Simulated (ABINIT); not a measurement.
Run report: LaC2, positron calculation (part 1 of 2)

LaC2 (3 atoms in the cell), computed with Kohn-Sham DFT of a periodic cell, LDA, JTH PAW LDA v2.0, no spin polarisation (ABINIT 10.8.3).

The structure derives from an entry of the Crystallography Open Database.

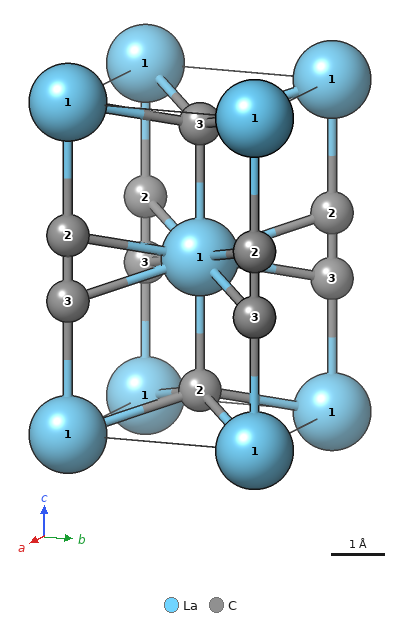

Fig. 1: The structure as given in the input (ball-and-stick view of the cell 2 times as large as that of the calculation, set on its symmetry axes, seen slightly off an axis; atoms are numbered from 1 in the order of the input). An atom can appear more than once, as a periodic image.

## The input
```
ndtset 2

pp_dirpath "./"
pseudos "La.LDA_PW-JTH.xml, C.LDA_PW-JTH.xml"

structure "poscar:POSCAR"
natom 3
chkprim 0
chksymtnons 0
tolsym 1.0e-6

ecut 20.0
pawecutdg 40.0
pawovlp 30
ecutsm 0.5

ixc 7

nstep 80

iomode 3
prteig 0
prtebands 0
prtwf 0

kptopt1 1
ngkpt1 7 7 7
nshiftk1 1
shiftk1 0.0 0.0 0.0
nband1 17
occopt1 3
tsmear1 0.00183747
tolvrs1 1.0e-10
prtden1 1

positron2 1
ixcpositron2 1
getden2 1
kptopt2 0
nkpt2 1
kpt2 0.0 0.0 0.0
nband2 1
occopt2 2
occ2 1.0
posocc2 1.0
toldfe2 1.0e-7
nline2 10
nnsclo2 2
optforces2 0
optstress2 0
prtden2 0
```

## File POSCAR
```
LaC2
1.0
   -1.9327152300      1.9327152300      3.2497449700
    1.9327152300     -1.9327152300      3.2497449700
    1.9327152300      1.9327152300     -3.2497449700
La C
1 2
Direct
    0.0000000000      0.0000000000      0.0000000000  La
    0.5989048700      0.5989048700      0.0000000000  C
    0.4010951300      0.4010951300      0.0000000000  C
```

Run on 1 thread of Intel Xeon (Sapphire Rapids), 32 GiB of memory available, shared host.

Run as:
```bash
abinit run.abi > log 2>&1
```

## What the program printed
```
.Version 10.8.3 of ABINIT
 DATASET    1 : space group I4/m m m (#139); Bravais tI (body-center tetrag.)
================================================================================
 Values of the parameters that define the memory need for DATASET  1.
     intxc =       0    ionmov =       0      iscf =      17    lmnmax =      32
     lnmax =       8     mgfft =      36  mpssoang =       4    mqgrid =    3001
     natom =       3  nloc_mem =       2    nspden =       1   nspinor =       1
    nsppol =       1      nsym =      16    n1xccc =       1    ntypat =       2
    occopt =       3   xclevel =       1
       mpw =        1428          nfft =       46656          nkpt =          40
 PAW method is used; the additional fine FFT grid is defined by:
   mgfftf=        48    nfftf =    110592
================================================================================
================================================================================

 DATASET    2 : space group I4/m m m (#139); Bravais tI (body-center tetrag.)
================================================================================
 Values of the parameters that define the memory need for DATASET  2.
     intxc =       0    ionmov =       0      iscf =      17    lmnmax =      32
     lnmax =       8     mgfft =      36  mpssoang =       4    mqgrid =    3001
     natom =       3  nloc_mem =       2    nspden =       1   nspinor =       1
    nsppol =       1      nsym =      16    n1xccc =       1    ntypat =       2
    occopt =       2   xclevel =       1
       mpw =         707          nfft =       46656          nkpt =           1
 PAW method is used; the additional fine FFT grid is defined by:
   mgfftf=        48    nfftf =    110592
================================================================================
================================================================================

--------------------------------------------------------------------------------
------------- Echo of variables that govern the present computation ------------
--------------------------------------------------------------------------------
 -outvars: echo values of preprocessed input variables --------
            acell      1.0000000000E+00  1.0000000000E+00  1.0000000000E+00 Bohr
              amu      1.38905500E+02  1.20110000E+01
          chkprim           0
      chksymtnons           0
             ecut      2.00000000E+01 Hartree
           ecutsm      5.00000000E-01 Hartree
           getden1          0
           getden2          1
              ixc           7
           jdtset        1    2
           kptopt1          1
           kptopt2          0
         kptrlatt        7    0    0      0    7    0      0    0    7
          kptrlen1     5.11322345E+01
          kptrlen2     3.00000000E+01
            natom           3
            nband1         17
            nband2          1
           ndtset           2
            ngfft          36      36      36
          ngfftdg          48      48      48
             nkpt1         40
             nkpt2          1
            nline1          4
            nline2         10
           nnsclo1          0
           nnsclo2          2
            nstep          80
             nsym          16
           ntypat           2
           occopt1          3
           occopt2          2
        optforces1          2
        optforces2          0
        optstress1          1
        optstress2          0
        pawecutdg      4.00000000E+01 Hartree
          pawovlp      3.0000000000E+01
         positron1          0
         positron2          1
           prtden1          1
           prtden2          0
        prtebands           0
           prteig           0
            prtwf           0
            rprim     -3.6523024641E+00  3.6523024641E+00  6.1411279723E+00
                       3.6523024641E+00 -3.6523024641E+00  6.1411279723E+00
                       3.6523024641E+00  3.6523024641E+00 -6.1411279723E+00
           shiftk1     0.00000000E+00  0.00000000E+00  0.00000000E+00
           shiftk2     5.00000000E-01  5.00000000E-01  5.00000000E-01
          spgroup         139
           toldfe1     0.00000000E+00 Hartree
           toldfe2     1.00000000E-07 Hartree
           tolsym      1.00000000E-06
           tolvrs1     1.00000000E-10
           tolvrs2     0.00000000E+00
           tsmear1     1.83747000E-03 Hartree
           tsmear2     1.00000000E-02 Hartree
            typat      1  2  2
           useylm           1
           xangst      0.0000000000E+00  0.0000000000E+00  0.0000000000E+00
                       5.4404503191E-18  2.6333920048E-17  3.8925761776E+00
                       6.5921482253E-19  2.0620534018E-17  2.6069137624E+00
            xcart      0.0000000000E+00  0.0000000000E+00  0.0000000000E+00
                       1.0280961105E-17  4.9763896712E-17  7.3559028999E+00
                       1.2457354727E-18  3.8967161864E-17  4.9263530448E+00
             xred      0.0000000000E+00  0.0000000000E+00  0.0000000000E+00
                       5.9890487000E-01  5.9890487000E-01  8.2201376265E-18
                       4.0109513000E-01  4.0109513000E-01  5.5051433626E-18
            znucl       57.00000    6.00000

================================================================================

 chkinp: Checking input parameters for consistency, jdtset=   1.

 chkinp: Checking input parameters for consistency, jdtset=   2.

================================================================================
== DATASET  1 ==================================================================

--- !DatasetInfo
iteration_state: {dtset: 1, }
dimensions: {natom: 3, nkpt: 40, mband: 17, nsppol: 1, nspinor: 1, nspden: 1, mpw: 1428, }
cutoff_energies: {ecut:  20.0, pawecutdg:  40.0, }
electrons: {nelect:   1.90000000E+01, charge:   0.00000000E+00, occopt:   3.00000000E+00, tsmear:   1.83747000E-03, }
meta: {optdriver: 0, ionmov: 0, optcell: 0, iscf: 17, paral_kgb: 0, }
...

 Exchange-correlation functional for the present dataset will be:
  LDA: Perdew-Wang 92 LSD fit to Ceperley-Alder data - ixc=7
  J.P.Perdew and Y.Wang, PRB 45, 13244 (1992)

 Real(R)+Recip(G) space primitive vectors, cartesian coordinates (Bohr,Bohr^-1):
 R(1)= -3.6523025  3.6523025  6.1411280  G(1)=  0.0000000  0.1368999  0.0814183
 R(2)=  3.6523025 -3.6523025  6.1411280  G(2)=  0.1368999  0.0000000  0.0814183
 R(3)=  3.6523025  3.6523025 -6.1411280  G(3)=  0.1368999  0.1368999  0.0000000
 Unit cell volume ucvol=  3.2767372E+02 bohr^3
 Angles (23,13,12)=  1.25851372E+02  1.25851372E+02  8.01325568E+01 degrees

 Coarse grid specifications (used for wave-functions):

 getcut: wavevector=  0.0000  0.0000  0.0000  ngfft=  36  36  36
         ecut(hartree)=     20.000   => boxcut(ratio)=   2.23057

 getcut : COMMENT -
  Note that boxcut > 2.2 ; recall that boxcut=Gcut(box)/Gcut(sphere) = 2
  is sufficient for exact treatment of convolution.
  Such a large boxcut is a waste : you could raise ecut
  e.g. ecut=   24.877128 Hartrees makes boxcut=2

 Fine grid specifications (used for densities):

 getcut: wavevector=  0.0000  0.0000  0.0000  ngfft=  48  48  48
         ecut(hartree)=     40.000   => boxcut(ratio)=   2.10104

--- Pseudopotential description ------------------------------------------------
- pspini: atom type   1  psp file is ./La.LDA_PW-JTH.xml
 Pseudopotential format is: paw10
 basis_size (lnmax)=  8 (lmn_size= 32), orbitals=   0   0   1   1   2   2   3   3
 Spheres core radius: rc_sph= 2.51647158
 Shapefunction is SIN type: shapef(r)=[sin(pi*r/rshp)/(pi*r/rshp)]**2
 Radius for shape functions =  1.95079210
 Compensation charge density is not taken into account in XC energy/potential

- pspini: atom type   2  psp file is ./C.LDA_PW-JTH.xml
 Pseudopotential format is: paw10
 basis_size (lnmax)=  4 (lmn_size=  8), orbitals=   0   0   1   1
 Spheres core radius: rc_sph= 1.50736703
 Shapefunction is SIN type: shapef(r)=[sin(pi*r/rshp)/(pi*r/rshp)]**2
 Radius for shape functions =  1.30052589
 Compensation charge density is not taken into account in XC energy/potential

   1.38061204E+03                                ecore*ucvol(ha*bohr**3)
--------------------------------------------------------------------------------

================================================================================

--- !BeginCycle
iteration_state: {dtset: 1, }
solver: {iscf: 17, nstep: 80, nline: 4, wfoptalg: 10, }
tolerances: {tolvrs: 1.00E-10, }
...

     iter   Etot(hartree)      deltaE(h)  residm     nres2
 ETOT  1  -43.718178805916    -4.372E+01 1.914E-01 2.602E+01
 ETOT  2  -43.724929729784    -6.751E-03 3.957E-02 2.638E+00
 ETOT  3  -43.721389784033     3.540E-03 7.234E-03 2.661E-01
 ETOT  4  -43.721214028902     1.758E-04 3.167E-03 5.597E-03
 ETOT  5  -43.721224071068    -1.004E-05 7.404E-04 6.378E-04
 ETOT  6  -43.721224300828    -2.298E-07 7.568E-04 3.271E-05
 ETOT  7  -43.721224276979     2.385E-08 2.186E-04 2.210E-06
 ETOT  8  -43.721224282743    -5.764E-09 1.780E-04 1.297E-07
 ETOT  9  -43.721224282677     6.573E-11 1.175E-04 1.496E-08
 ETOT 10  -43.721224282686    -8.214E-12 1.029E-04 7.795E-10
 ETOT 11  -43.721224282684     1.350E-12 5.894E-05 4.672E-11

 At SCF step   11       nres2   =  4.67E-11 < tolvrs=  1.00E-10 =>converged.

 Cartesian components of stress tensor (hartree/bohr^3)
  sigma(1 1)=  5.59900232E-06  sigma(3 2)=  0.00000000E+00
  sigma(2 2)=  5.59900232E-06  sigma(3 1)=  0.00000000E+00
  sigma(3 3)= -1.31016518E-05  sigma(2 1)=  0.00000000E+00

--- !ResultsGS
iteration_state: {dtset: 1, }
comment   : Summary of ground state results
lattice_vectors:
- [ -3.6523025,   3.6523025,   6.1411280, ]
- [  3.6523025,  -3.6523025,   6.1411280, ]
- [  3.6523025,   3.6523025,  -6.1411280, ]
lattice_lengths: [   8.02447,    8.02447,    8.02447, ]
lattice_angles: [125.851, 125.851,  80.133, ] # degrees, (23, 13, 12)
lattice_volume:   3.2767372E+02
convergence: {deltae:  1.350E-12, res2:  4.672E-11, residm:  5.894E-05, diffor: null, }
etotal    :  -4.37212243E+01
entropy   :   0.00000000E+00
fermie    :   1.73222077E-01
cartesian_stress_tensor: # hartree/bohr^3
- [  5.59900232E-06,   0.00000000E+00,   0.00000000E+00, ]
- [  0.00000000E+00,   5.59900232E-06,   0.00000000E+00, ]
- [  0.00000000E+00,   0.00000000E+00,  -1.31016518E-05, ]
pressure_GPa:   1.8669E-02
xred      :
- [  0.0000E+00,   0.0000E+00,   0.0000E+00, La]
- [  5.9890E-01,   5.9890E-01,   8.2201E-18,  C]
- [  4.0110E-01,   4.0110E-01,   5.5051E-18,  C]
cartesian_forces: # hartree/bohr
- [  3.78603317E-20,   5.59303679E-20,   1.80700362E-20, ]
- [ -9.89466992E-20,  -8.08766630E-20,  -3.91047284E-04, ]
- [  6.10863676E-20,   2.49462951E-20,   3.91047284E-04, ]
force_length_stats: {min:   6.99152127E-20, max:   3.91047284E-04, mean:   2.60698189E-04, }
...

 Integrated electronic density in atomic spheres:
 ------------------------------------------------
 Atom  Sphere_radius  Integrated_density
    1        2.51647          7.93655733
    2        1.50737          2.56351969
    3        1.50737          2.56351969

================================================================================

 ----iterations are completed or convergence reached----

 Mean square residual over all n,k,spin=   36.457E-08; max=  58.936E-06
 reduced coordinates (array xred) for    3 atoms
       0.000000000000      0.000000000000      0.000000000000
       0.598904870000      0.598904870000      0.000000000000
       0.401095130000      0.401095130000      0.000000000000
 rms dE/dt=  1.9608E-03; max dE/dt=  2.4015E-03; dE/dt below (all hartree)
    1       0.000000000000      0.000000000000      0.000000000000
    2       0.002401471416      0.002401471416     -0.002401471416
    3      -0.002401471416     -0.002401471416      0.002401471416

 cartesian coordinates (angstrom) at end:
    1      0.00000000000000     0.00000000000000     0.00000000000000
    2      0.00000000000000     0.00000000000000     3.89257617758201
    3      0.00000000000000     0.00000000000000     2.60691376241799

 cartesian forces (hartree/bohr) at end:
    1      0.00000000000000     0.00000000000000     0.00000000000000
    2     -0.00000000000000    -0.00000000000000    -0.00039104728420
    3      0.00000000000000     0.00000000000000     0.00039104728420
 frms,max,avg= 1.8434146E-04 3.9104728E-04   0.000E+00  0.000E+00  0.000E+00 h/b
```
